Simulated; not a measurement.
# Pd₄S: crystal structure

Pd₄S (space group P4̄2₁c, No. 114), a = 5.101 Å and c = 5.543 Å. This is the relaxed structure, by PBEsol.

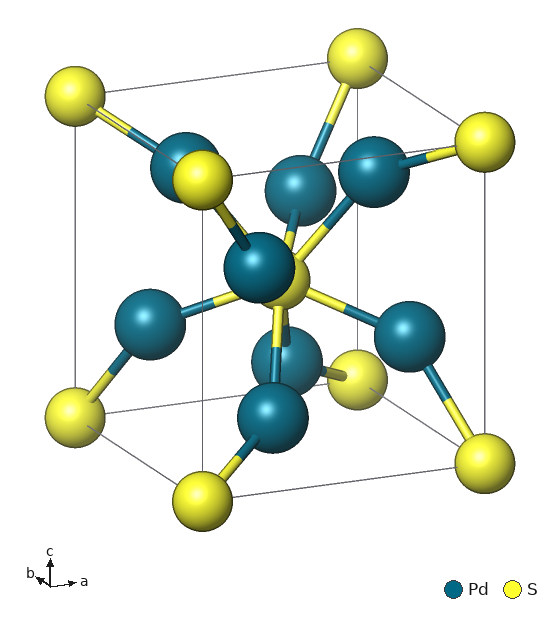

The frame is the conventional cell.

Around each Pd lie two S, 2.33–2.45 Å away. Each S is bound to eight Pd. Taken together, the bonds run through the whole crystal in three dimensions.

The conventional cell holds 2 formula units in 144.2 Å³, which makes a density of 10.54 g/cm³. Whether Pd₄S takes this structure at room conditions isn't tested here.

Cost of the run (cell relaxation, PBEsol, Pd4S, 10 atoms, k-mesh 8×8×7, cutoff 420 eV): 2.8 min of wall time on 4 threads of Arm Neoverse V2, shared host.
